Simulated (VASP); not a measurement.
# SmSb: crystal structure

SmSb (space group I4/mmm, No. 139); a = 4.468 Å and c = 6.278 Å. The picture shows the structure after relaxing cell and atoms with r²SCAN+U with rVV10 dispersion in VASP.

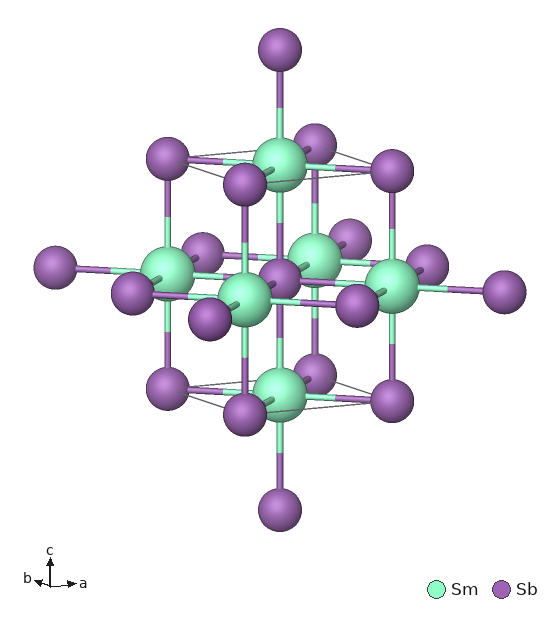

Atoms beyond the cell are drawn where they complete the neighbours of those inside.

## Questions

1. By how many Sb atoms is Sm surrounded, and in which shape?
2. And seen from Sb: to which atoms is it bound?
3. Which formula do these two numbers give?

## Answers

1. Six Sb, at the corners of an octahedron, 3.14–3.16 Å away.
2. To six Sm.
3. Each Sm has 6 bonds to Sb and each Sb has 6 to Sm, so there is 6/6 = 1 Sb for each Sm: SmSb.

Run time: 23 min on 4 MPI ranks of Intel Xeon Platinum 8488C (Sapphire Rapids), shared host (VASP, cell relaxation, r2SCAN+U+rVV10, spin-polarised, SmSb, 4 atoms, k-mesh 5×5×4, cutoff 450 eV).
